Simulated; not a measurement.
**V_B in BP (F-43m), charge 0**

Wanted: the geometry of V_B at charge 0 in BP (F-43m), and the states that it brings. We take a cell of 54 host atoms with 1 B taken out.

Program: an electronic-structure code. Level of theory: plane-wave PAW DFT, r2SCAN; relaxation and single points of a defect supercell. Results are calculated unless marked as measured.

## (1) Set-up

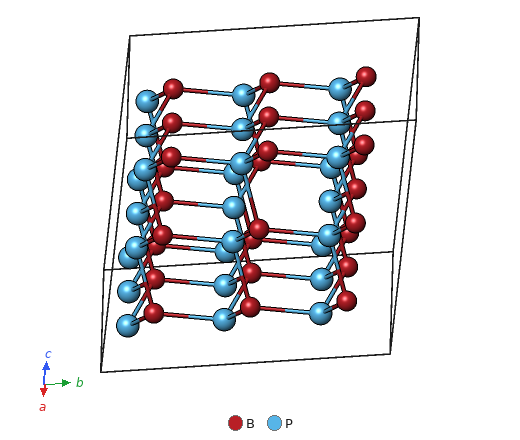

Start, viewed slightly off an axis; boron red, phosphorus blue.

The cell holds 53 atoms: 26 B and 27 P. Cell: a = 9.767 Å, b = 9.767 Å, c = 9.767 Å, α = 60.0°, β = 60.0°, γ = 60.0°. It derives from BP (space group F-43m). Nearest the centre at fractional (0.667, 0.333, 0.667): P40 at 1.99 Å, P22 at 1.99 Å, P24 at 1.99 Å, P28 at 1.99 Å, B9 at 3.26 Å, B25 at 3.26 Å, B29 at 3.26 Å, B5 at 3.26 Å.

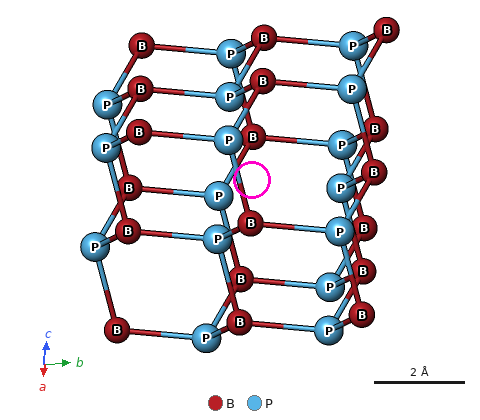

The atoms within 5 Å of the centre. A ring marks the centre wherever it is empty.

Screening for the image-charge correction: ε∞ = 9.31, ε0 = 9.42, computed on the host (DFPT, PBEsol, on the r2SCAN cell), and a cell off the functional's own equilibrium shifts the ionic part.

The relaxed host is scaled by +1.5 % along all axes; the dielectric constants are those of the unstrained host.

The cell's shortest repeat is 9.8 Å.

Spin is on, and the cell's moment is fixed at 1 μB.

## (2) Relaxing the atoms, r2SCAN

Random displacements of about 0.05 Å break the site symmetry at the start, so that the relaxation can reach a distorted minimum if there is one. Forces are taken on a 2×2×2 shifted mesh. The electron count is odd, so at least one spin is unpaired; this run locks the moment at 1 μB.

Input file q0_M1.relax/input.yaml:

```yaml
crystal:
  lattice:
    - [0.0, 6.90662457, 6.90662457]
    - [6.90662457, 0.0, 6.90662457]
    - [6.90662457, 6.90662457, 0.0]
  atoms:
    - { symbol: B, position: [0.0, 0.0, 0.0] }
    - { symbol: P, position: [0.25, 0.25, 0.25] }
    - { symbol: B, position: [0.0, 0.0, 0.33333333] }
    - { symbol: P, position: [0.25, 0.25, 0.58333333] }
    - { symbol: B, position: [0.0, 0.0, 0.66666667] }
    - { symbol: P, position: [0.25, 0.25, 0.91666667] }
    - { symbol: B, position: [0.0, 0.33333333, 0.0] }
    - { symbol: P, position: [0.25, 0.58333333, 0.25] }
    - { symbol: B, position: [0.0, 0.33333333, 0.33333333] }
    - { symbol: P, position: [0.25, 0.58333333, 0.58333333] }
    - { symbol: B, position: [0.0, 0.33333333, 0.66666667] }
    - { symbol: P, position: [0.25, 0.58333333, 0.91666667] }
    - { symbol: B, position: [0.0, 0.66666667, 0.0] }
    - { symbol: P, position: [0.25, 0.91666667, 0.25] }
    - { symbol: B, position: [0.0, 0.66666667, 0.33333333] }
    - { symbol: P, position: [0.25, 0.91666667, 0.58333333] }
    - { symbol: B, position: [0.0, 0.66666667, 0.66666667] }
    - { symbol: P, position: [0.25, 0.91666667, 0.91666667] }
    - { symbol: B, position: [0.33333333, 0.0, 0.0] }
    - { symbol: P, position: [0.58333333, 0.25, 0.25] }
    - { symbol: B, position: [0.33333333, 0.0, 0.33333333] }
    - { symbol: P, position: [0.58333333, 0.25, 0.58333333] }
    - { symbol: B, position: [0.33333333, 0.0, 0.66666667] }
    - { symbol: P, position: [0.58333333, 0.25, 0.91666667] }
    - { symbol: B, position: [0.33333333, 0.33333333, 0.0] }
    - { symbol: P, position: [0.58333333, 0.58333333, 0.25] }
    - { symbol: B, position: [0.33333333, 0.33333333, 0.33333333] }
    - { symbol: P, position: [0.58333333, 0.58333333, 0.58333333] }
    - { symbol: B, position: [0.33333333, 0.33333333, 0.66666667] }
    - { symbol: P, position: [0.58333333, 0.58333333, 0.91666667] }
    - { symbol: B, position: [0.33333333, 0.66666667, 0.0] }
    - { symbol: P, position: [0.58333333, 0.91666667, 0.25] }
    - { symbol: B, position: [0.33333333, 0.66666667, 0.33333333] }
    - { symbol: P, position: [0.58333333, 0.91666667, 0.58333333] }
    - { symbol: B, position: [0.33333333, 0.66666667, 0.66666667] }
    - { symbol: P, position: [0.58333333, 0.91666667, 0.91666667] }
    - { symbol: B, position: [0.66666667, 0.0, 0.0] }
    - { symbol: P, position: [0.91666667, 0.25, 0.25] }
    - { symbol: B, position: [0.66666667, 0.0, 0.33333333] }
    - { symbol: P, position: [0.91666667, 0.25, 0.58333333] }
    - { symbol: B, position: [0.66666667, 0.0, 0.66666667] }
    - { symbol: P, position: [0.91666667, 0.25, 0.91666667] }
    - { symbol: B, position: [0.66666667, 0.33333333, 0.0] }
    - { symbol: P, position: [0.91666667, 0.58333333, 0.25] }
    - { symbol: B, position: [0.66666667, 0.33333333, 0.33333333] }
    - { symbol: P, position: [0.91666667, 0.58333333, 0.58333333] }
    - { symbol: P, position: [0.91666667, 0.58333333, 0.91666667] }
    - { symbol: B, position: [0.66666667, 0.66666667, 0.0] }
    - { symbol: P, position: [0.91666667, 0.91666667, 0.25] }
    - { symbol: B, position: [0.66666667, 0.66666667, 0.33333333] }
    - { symbol: P, position: [0.91666667, 0.91666667, 0.58333333] }
    - { symbol: B, position: [0.66666667, 0.66666667, 0.66666667] }
    - { symbol: P, position: [0.91666667, 0.91666667, 0.91666667] }
  host:
    repeats: [3, 3, 3]
    atoms:
      - { symbol: B, position: [0.0, 0.0, 0.0] }
      - { symbol: P, position: [0.75, 0.75, 0.75] }
basis:
  ecutwfc: 500
  xc_grid: 2
hamiltonian:
  xc: r2scan
  pseudopotentials: { kind: paw, paw: { folder: soft_1 } }
kpoints:
  mp_grid: { grid: [2, 2, 2], shift: [0.5, 0.5, 0.5] }
magnetization:
  spin_polarized: true
  initial_magnetization: 1
  spin_locking: { lock_magnetization: hard }
scf:
  occupations: { method: fixed }
  max_iter: 100
output:
  forces: true
  charged_corrections:
    epsilon: 9.31
    static_epsilon: 9.42
    defect_position: [0.666667, 0.333333, 0.666667]
relax:
  f_tol: 0.02
  max_steps: 80
  random_displacement: { amplitude: 0.05, seed: 6616 }
checkpoint:
  write: "../q0_M1.relax.run"
  compress: false
  write_wavefunctions: true
  write_every: 100000
```

Launch:

```
> dft run input.yaml --threads 4 --pin off --max-ram 7536MiB --backend cpu --events-out ev --progress --plain --runs-dir out
```

Numbers of over 12 decimals in the logs are rounded to 6 here.

Output:

```text
[... repeated set-up lines and file paths are left out, and long positions are rounded to six places ...]
Warning: This run holds its total moment fixed (magnetization.spin_locking.lock_magnetization: hard) and mixes its density by anderson or broyden (scf.mixing.algorithm, typed or taken by auto). [...]
Engine: dft, aarch64-unknown-linux-gnu
Pseudopotentials: kind: paw
Pseudopotential: B, paw, valence charge 3, recommended cutoff 500 eV (meta_gga), soft_1/B.paw
Pseudopotential: P, paw, valence charge 5, recommended cutoff 500 eV (meta_gga), soft_1/P.paw
Functional definition: r2SCAN
  parameter k0 = 0.174
  parameter k1 = 0.065
  parameter a1 = 4.9479
  exchange = r2scan_x(k0 = k0, k1 = k1, a1 = a1)
  correlation = r2scan_c
Crystal: 53 atoms, lattice volume = 658.912 Å³
Basis set: ecut = 500 eV, 16625 PW (Γ), exchange–correlation on 144×144×144 points (8 copies of the dense FFT grid, shifted against one another)
Bands: 160, of which v1, the nominal top of the filled ones, is band 107 counted from 1 (106 counted from 0)
Symmetry: 1 space group operations
k-points: 4 of 8 (time reversal used)
Non-local potential: B, projectors of the file, l = 0: 2, l = 1: 2, l = 2: 1
Non-local potential: P, projectors of the file, l = 0: 2, l = 1: 2, l = 2: 1
PAW form: soft (Blöchl's): semilocal exchange-correlation on the pseudo side does not see the compensation charge
PAW frozen core: B, regenerated for the run's functional (the file was generated under x = pbe(κ = 0.804, μ = 0.219515), c = pbe(β = 0.066725))
PAW frozen core: P, regenerated for the run's functional (the file was generated under x = pbe(κ = 0.804, μ = 0.219515), c = pbe(β = 0.066725))
PAW one-centre angular grid: B, 302 points (default); XC on 223 of its mesh's 2233 points in the sphere
PAW one-centre angular grid: P, 302 points (default); XC on 160 Gauss nodes
Initial density: superposition of atomic densities (chi_scale 0.1, normalization cell)
Starting moments: Σ|m| = 1 μB on 53 of 53 sites
Initial wavefunctions: pseudopotential atomic-orbital guess
Functional: x = r2scan, c = r2scan; τ floored in thin density (d = 2e-4 eV/Å³)
SCF iter   1: F=—  HF=-24596.211797 eV  |F-HF|=—  |Δ(HF+E_count)|=         —  Δρ=3.89e-2 (↑3.86e-2 ↓3.89e-2)  dr2=4.33e1  dr2_τ=1.21e0  dr2_m=3.78e-2  M=1.000 μB ∫|m|=1.005 μB  β_m=1.20  ethr=3.10e-3  ⟨swp⟩=5.0  Hψ=4687  notcnv=0  defer=398
preconditioner: auto → Resta (q_TF=auto, 2.260 Å⁻¹)  ε∞=4.5  [insulator: Δε(μ)=0.058 eV  Ē_g=11.294 eV  n_scr=136 (ndim 8)  ℏωp=21.1 eV  f_vac=0.000  ε∞_Penn≈4.5]
spin=Collinear: Resta preconditioning applied to the charge; magnetization (m = ρ↑ − ρ↓) channel mixes plain (no charge-response kernel on spin).
SCF iter   2: F=—  HF=-24590.591401 eV  |F-HF|=—  |Δ(HF+E_count)|=    5.62e0  Δρ=2.67e-2 (↑2.67e-2 ↓2.67e-2)  dr2=1.91e1  dr2_τ=3.97e-2  dr2_m=1.43e-3  M=1.000 μB ∫|m|=1.066 μB  β_m=1.20  ethr=3.10e-3  ⟨swp⟩=2.1  Hψ=1988  notcnv=0  defer=408  κ⁻¹=1.0e0(r=1)
SCF iter   3: F=—  HF=-24588.002282 eV  |F-HF|=—  |Δ(HF+E_count)|=    2.59e0  Δρ=9.86e-3 (↑9.81e-3 ↓9.86e-3)  dr2=2.34e0  dr2_τ=8.51e-3  dr2_m=7.58e-4  M=1.000 μB ∫|m|=1.142 μB  β_m=1.20  ethr=3.10e-3  ⟨swp⟩=2.4  Hψ=1789  notcnv=0  defer=408  κ⁻¹=6.2e-2(r=2)
SCF iter   4: F=—  HF=-24587.946876 eV  |F-HF|=—  |Δ(HF+E_count)|=   5.54e-2  Δρ=4.96e-3 (↑4.95e-3 ↓4.96e-3)  dr2=6.96e-1  dr2_τ=1.92e-3  dr2_m=1.27e-4  M=1.000 μB ∫|m|=1.133 μB  β_m=1.20  ethr=1.10e-3  ⟨swp⟩=2.0  Hψ=1361  notcnv=0  defer=411  κ⁻¹=8.8e-3(r=3)
SCF iter   5: F=—  HF=-24587.926305 eV  |F-HF|=—  |Δ(HF+E_count)|=   2.06e-2  Δρ=1.00e-3 (↑1.00e-3 ↓9.99e-4)  dr2=2.62e-2  dr2_τ=4.63e-4  dr2_m=1.78e-4  M=1.000 μB ∫|m|=1.103 μB  β_m=1.20  ethr=3.27e-4  ⟨swp⟩=3.0  Hψ=1974  notcnv=0  defer=412  κ⁻¹=2.5e-4(r=4)
SCF iter   6: F=—  HF=-24587.929775 eV  |F-HF|=—  |Δ(HF+E_count)|=   3.47e-3  Δρ=6.53e-4 (↑6.45e-4 ↓6.53e-4)  dr2=7.92e-3  dr2_τ=7.72e-5  dr2_m=4.15e-5  M=1.000 μB ∫|m|=1.117 μB  β_m=1.20  ethr=1.23e-5  ⟨swp⟩=3.1  Hψ=1456  notcnv=0  defer=412  κ⁻¹=1.4e-4(r=5)
SCF iter   7: F=—  HF=-24587.932683 eV  |F-HF|=—  |Δ(HF+E_count)|=   2.91e-3  Δρ=3.45e-4 (↑3.45e-4 ↓3.42e-4)  dr2=1.55e-3  dr2_τ=3.96e-5  dr2_m=4.70e-6  M=1.000 μB ∫|m|=1.112 μB  β_m=1.20  ethr=3.72e-6  ⟨swp⟩=3.0  Hψ=2148  notcnv=0  defer=412  κ⁻¹=2.8e-5(r=6)
SCF iter   8: F=—  HF=-24587.933561 eV  |F-HF|=—  |Δ(HF+E_count)|=   8.78e-4  Δρ=1.35e-4 (↑1.32e-4 ↓1.35e-4)  dr2=2.45e-4  dr2_τ=4.75e-6  dr2_m=2.13e-6  M=1.000 μB ∫|m|=1.110 μB  β_m=1.20  ethr=7.26e-7  ⟨swp⟩=3.0  Hψ=1792  notcnv=0  defer=412  κ⁻¹=7.9e-6(r=7)
SCF iter   9: F=—  HF=-24587.933738 eV  |F-HF|=—  |Δ(HF+E_count)|=   1.77e-4  Δρ=2.41e-5 (↑2.41e-5 ↓2.37e-5)  dr2=1.75e-5  dr2_τ=4.11e-7  dr2_m=2.86e-7  M=1.000 μB ∫|m|=1.110 μB  β_m=1.20  ethr=1.15e-7  ⟨swp⟩=2.4  Hψ=1718  notcnv=0  defer=412  κ⁻¹=1.1e-6(r=8)
SCF iter  10: F=—  HF=-24587.933737 eV  |F-HF|=—  |Δ(HF+E_count)|=   1.58e-6  Δρ=1.32e-5 (↑1.32e-5 ↓1.21e-5)  dr2=2.91e-6  dr2_τ=1.23e-7  dr2_m=4.72e-8  M=1.000 μB ∫|m|=1.111 μB  β_m=1.20  ethr=4.69e-9  ⟨swp⟩=5.0  Hψ=3446  notcnv=0  κ⁻¹=2.4e-7(r=8)
SCF iter  11: F=-24587.933735 eV  HF=-24587.933736 eV  |F-HF|=1.72e-7  |Δ(HF+E_count)|=   1.02e-6  Δρ=6.57e-6 (↑6.57e-6 ↓6.25e-6)  dr2=6.91e-7  dr2_τ=3.54e-8  dr2_m=7.35e-9  M=1.000 μB ∫|m|=1.111 μB  ethr=1.36e-9  ⟨swp⟩=3.9  Hψ=2695  notcnv=0
SCF 1 converged in 11 iterations: F = -24587.933735 eV  dr2 = 6.91e-7
  greatest PAW one-centre occupation: 0.791 electrons in one spin orbital (limit 2), on the P atom at site 21 (counted from 0), in its partial waves of l = 0
relax step   1: F+E_penalty+E_count = -24587.93373545 eV  Δ(F+E_penalty+E_count) = +0.000e0 eV  max|allowed force component| = 1.494e0 eV/Å  Δτ_max = 0.0000 Å  (11 SCF iters, dr2 threshold 1.00e-5 eV, accepted)
[... the SCF cycles and remarks between the steps are left out from here to the last step ...]
relax step   2: F+E_penalty+E_count = -24588.92575966 eV  Δ(F+E_penalty+E_count) = -9.920e-1 eV  max|allowed force component| = 9.091e-1 eV/Å  Δτ_max = 0.0945 Å  (7 SCF iters, dr2 threshold 1.00e-4 eV, accepted)
relax step   3: F+E_penalty+E_count = -24589.24055652 eV  Δ(F+E_penalty+E_count) = -3.148e-1 eV  max|allowed force component| = 1.288e-1 eV/Å  Δτ_max = 0.0577 Å  (6 SCF iters, dr2 threshold 5.17e-5 eV, accepted)
relax step   4: F+E_penalty+E_count = -24589.24159434 eV  Δ(F+E_penalty+E_count) = -1.038e-3 eV  max|allowed force component| = 1.035e-1 eV/Å  Δτ_max = 0.0203 Å  (8 SCF iters, dr2 threshold 1.04e-6 eV, accepted)
relax step   5: F+E_penalty+E_count = -24589.24558012 eV  Δ(F+E_penalty+E_count) = -3.986e-3 eV  max|allowed force component| = 7.369e-3 eV/Å  Δτ_max = 0.0085 Å  (7 SCF iters, dr2 threshold 6.70e-7 eV, accepted)
relax step   6: F+E_penalty+E_count = -24589.24558012 eV  Δ(F+E_penalty+E_count) = -8.589e-9 eV  max|allowed force component| = 7.360e-3 eV/Å  Δτ_max = 0.0000 Å  (2 SCF iters, accepted)
relax step   7: F+E_penalty+E_count = -24589.24560335 eV  Δ(F+E_penalty+E_count) = -2.322e-5 eV  max|allowed force component| = 4.201e-3 eV/Å  Δτ_max = 0.0009 Å  (6 SCF iters, accepted)
relax step   8: F+E_penalty+E_count = -24589.24561785 eV  Δ(F+E_penalty+E_count) = -1.450e-5 eV  max|allowed force component| = 1.717e-3 eV/Å  Δτ_max = 0.0009 Å  (6 SCF iters, accepted)
SCF iter   1: F=—  HF=-24589.245822 eV  |F-HF|=—  |Δ(HF+E_count)|=         —  Δρ=1.89e-5 (↑1.89e-5 ↓1.07e-5)  dr2=7.60e-6  dr2_τ=3.51e-7  dr2_m=2.81e-7  M=1.000 μB ∫|m|=1.156 μB  β_m=1.20  ethr=4.75e-8  ⟨swp⟩=4.0  Hψ=2532  notcnv=0  defer=412
SCF iter   2: F=—  HF=-24589.245620 eV  |F-HF|=—  |Δ(HF+E_count)|=   2.02e-4  Δρ=1.32e-5 (↑1.32e-5 ↓8.62e-6)  dr2=3.59e-6  dr2_τ=6.34e-9  dr2_m=1.10e-7  M=1.000 μB ∫|m|=1.156 μB  β_m=1.20  ethr=3.57e-9  ⟨swp⟩=2.4  Hψ=1845  notcnv=0  defer=410  κ⁻¹=1.0e0(r=1)
SCF iter   3: F=—  HF=-24589.245621 eV  |F-HF|=—  |Δ(HF+E_count)|=   2.71e-7  Δρ=4.58e-6 (↑4.58e-6 ↓4.32e-6)  dr2=3.70e-7  dr2_τ=1.08e-9  dr2_m=7.14e-9  M=1.000 μB ∫|m|=1.156 μB  β_m=1.20  ethr=1.69e-9  ⟨swp⟩=2.6  Hψ=1766  notcnv=0  defer=410  κ⁻¹=7.9e-2(r=2)
SCF iter   4: F=—  HF=-24589.245621 eV  |F-HF|=—  |Δ(HF+E_count)|=   8.30e-8  Δρ=2.55e-6 (↑2.52e-6 ↓2.55e-6)  dr2=1.27e-7  dr2_τ=2.58e-10  dr2_m=6.72e-10  M=1.000 μB ∫|m|=1.156 μB  β_m=1.20  ethr=4.69e-11  ⟨swp⟩=5.0  Hψ=3919  notcnv=0  κ⁻¹=8.8e-3(r=3)
SCF iter   5: F=—  HF=-24589.245621 eV  |F-HF|=—  |Δ(HF+E_count)|=   4.84e-8  Δρ=8.05e-7 (↑8.05e-7 ↓6.06e-7)  dr2=1.05e-8  dr2_τ=3.38e-11  dr2_m=3.39e-10  M=1.000 μB ∫|m|=1.156 μB  β_m=1.20  ethr=4.69e-11  ⟨swp⟩=5.0  Hψ=3784  notcnv=0  κ⁻¹=3.8e-4(r=4)
SCF iter   6: F=-24589.245621 eV  HF=-24589.245621 eV  |F-HF|=1.91e-9  |Δ(HF+E_count)|=   8.48e-9  Δρ=4.13e-7 (↑3.85e-7 ↓4.13e-7)  dr2=3.67e-9  dr2_τ=1.22e-11  dr2_m=2.69e-11  M=1.000 μB ∫|m|=1.156 μB  ethr=4.93e-12  ⟨swp⟩=4.0  Hψ=2894  notcnv=0
SCF 9 converged in 6 iterations: F = -24589.245621 eV  dr2 = 3.67e-9
relax step   9: F+E_penalty+E_count = -24589.24562081 eV  Δ(F+E_penalty+E_count) = -2.965e-6 eV  max|allowed force component| = 1.278e-3 eV/Å  Δτ_max = 0.0004 Å  (6 SCF iters, accepted)
NSCF: frozen V_eff on 4 k-points
the band table was solved once a step of the walk had ended and its energy, with any forces and stress, was formed, with the checks that follow a solve (7977 applications of the Hamiltonian). They found nothing against the state; [...]
iter 1 solved again at ethr=1.72e-12 eV; its pass at ethr=3.10e-3 eV (dr2=3.67e-9 eV) is discarded
SCF iter   1: F=—  HF=-24589.245621 eV  |F-HF|=—  |Δ(HF+E_count)|=         —  Δρ=4.12e-7 (↑3.85e-7 ↓4.12e-7)  dr2=3.67e-9  dr2_τ=1.22e-11  dr2_m=2.66e-11  M=1.000 μB ∫|m|=1.156 μB  β_m=1.20  ethr=1.72e-12  ⟨swp⟩=2.0  Hψ=4376  notcnv=0
SCF iter   2: F=-24589.245621 eV  HF=-24589.245621 eV  |F-HF|=1.35e-9  |Δ(HF+E_count)|=   1.00e-9  Δρ=3.06e-7 (↑3.00e-7 ↓3.06e-7)  dr2=2.10e-9  dr2_τ=5.44e-12  dr2_m=7.34e-12  M=1.000 μB ∫|m|=1.156 μB  ethr=1.72e-12  ⟨swp⟩=2.0  Hψ=2016  notcnv=0
SCF 10 converged in 2 iterations: F = -24589.245621 eV  dr2 = 2.10e-9
NSCF: frozen V_eff on 4 k-points
the band table was solved once a step of the walk had ended and its energy, with any forces and stress, was formed, with the checks that follow a solve (4910 applications of the Hamiltonian). They found nothing against the state; [...]
SCF converged after 2 iterations
Stability not checked: this state was not tested for a lower state beside it, because the mixer in use, unlike msr1, does not test its closes by its own steps (another_mixer; see scf.mixing.algorithm and scf.lower_state_search)
Magnetization: 1.0000 μB (107.0000 up, 106.0000 down)
Absolute magnetization: 1.1591 μB (∫|ρ↑−ρ↓|, with the PAW one-centre terms)
Spin contamination: 0.0270 ħ² per cell (⟨S²⟩ above its minimum at these occupations)
Per-site moments (μB) at R_I (Å): [(-7.261222160857497e-5, 0.821494), (0.00522021, 0.820120), (-0.000502846, 0.821628), [... 50 left out ...]
Free energy (F): -24589.245621 eV
Harris-Foulkes:  -24589.245621 eV  (|F-HF|=1.35e-9)
Internal energy: -24589.245621 eV  (E = F + TS)
E sigma→0 (E₀):  -24589.245621 eV
Fermi energy:    9.048292 (↑ 9.048292, ↓ 8.988429) eV
--- Per-component energies (eV) ---
  E_band       = 384.667720
  E_kinetic    = 3142.106567
  E_local      = -1802.225292  (includes V_loc(G=0)·N_el)
  E_nonlocal   = 1039.274406
  E_hartree    = 506.592774
  E_xc         = -2683.871622
  E_vxc        = -2866.814451  (∫ρ·V_xc dr)
  E_paw        = -17349.650705  (= ΣΔE_a)
  E_vpaw       = -271.248390  (= ΣTr[D̂ρ^β])
  E_aug_tail   = 0.000002  (compensation charges beyond the density's cutoff)
  E_vtau       = 130.389333  (kinetic-family band-sum trace: ∫τ·v_τ [+ j·A + Jᵃ·Aᵃ] dr)
  E_ewald      = -7438.539512
  E_core_change = -2.932238  (= ΣΔE_core)
  E_smearing   = -0.000000  (= −TS)
  E_closure    = 0.000000  (closes the sum)
  Σ components = -24589.245621   (vs F -24589.245621, Δ=0.00e0)
--- Forces (eV/Å), atoms counted from 1 ---
  atom   1  B     -0.00010774     0.00008164    -0.00015523
  atom   2  P     -0.00012845     0.00080530    -0.00001141
  [... 2 atoms left out ...]
  atom   5  B     -0.00041857     0.00030797     0.00025953
  [... 5 atoms left out ...]
  atom  11  B     -0.00020270     0.00018201     0.00005055
  [... 10 atoms left out ...]
  atom  22  P     -0.00033184    -0.00035863    -0.00004583
  [... 1 atom left out ...]
  atom  24  P     -0.00031424     0.00059244     0.00076542
  atom  25  B     -0.00007950    -0.00049258    -0.00004975
  [... 2 atoms left out ...]
  atom  28  P      0.00091571    -0.00126286    -0.00019828
  [... 8 atoms left out ...]
  atom  37  B     -0.00010712    -0.00007385    -0.00021748
  [... 2 atoms left out ...]
  atom  40  P     -0.00026607     0.00042650    -0.00078923
  [... 2 atoms left out ...]
  atom  43  B     -0.00004765     0.00006366    -0.00060338
  [... 8 atoms left out ...]
  atom  52  B     -0.00002284     0.00014972    -0.00020512
  [... 1 atom left out ...]
  max |Σ_I F_I| component: 4.42e-3 eV/Å
--- Band table (eV; the first three rows and the last of 8) ---
  k-point 0 ↑: bands = ["-7.2808", "-6.2982", "-5.6959", "-5.6937", [... 152 left out ...] "14.6218", "14.6228", "14.6348", "14.9330"]
  k-point 1 ↑: bands = ["-6.9567", "-6.6178", "-6.2856", "-5.9987", [... 152 left out ...] "14.6354", "14.6483", "14.7400", "14.8842"]
  [... further k-points left out ...]
--- Relaxed structure (9 steps of the walk, 9 accepted, 0 SCFs on fresh bases) ---
  F+E_penalty+E_count = -24589.24562081 eV   max|allowed force component| = 1.278e-3 eV/Å
  atoms:
    - { symbol: B, position: [-6.142353669329615e-5, 0.000827, -0.000249] }
    - { symbol: P, position: [0.251014, 0.250114, 0.250249] }
    [... 2 atoms left out ...]
    - { symbol: B, position: [-0.002423, 0.001971, 0.667141] }
    [... 5 atoms left out ...]
    - { symbol: B, position: [-0.000148, 0.334085, 0.666464] }
    [... 10 atoms left out ...]
    - { symbol: P, position: [0.580275, 0.248256, 0.580680] }
    [... 1 atom left out ...]
    - { symbol: P, position: [0.581802, 0.247892, 0.924386] }
    - { symbol: B, position: [0.334306, 0.334359, -0.002160] }
    [... 2 atoms left out ...]
    - { symbol: P, position: [0.581869, 0.591952, 0.580287] }
    [... 8 atoms left out ...]
    - { symbol: B, position: [0.666849, 0.001199, -0.001246] }
    [... 2 atoms left out ...]
    - { symbol: P, position: [0.925749, 0.248626, 0.580959] }
    [... 2 atoms left out ...]
    - { symbol: B, position: [0.666512, 0.333724, -0.000407] }
    [... 8 atoms left out ...]
    - { symbol: B, position: [0.666527, 0.667201, 0.666115] }
    [... 1 atom left out ...]
```

Wall time 8 min (4 threads of Arm Neoverse V1, shared host); peak memory 3.6 GiB.

(Continued in part 2 of 2.)

[Logs are printed without paths, hosts, clocks, repeated set-up lines and the standing remarks that a program may print on its own settings, such as how far it seeks lower states.]

[Hosts, paths, dates, database ids (printed as entryN), source tags and the programs' standing remarks are cut or masked in the printed files.]

[A defect's name tells the site on which it was built; relaxed atoms can leave that site.]

[For some hosts the program warned that the k-mesh of the response run may be too coarse for force constants and the static dielectric constant; such warnings are not shown here.]
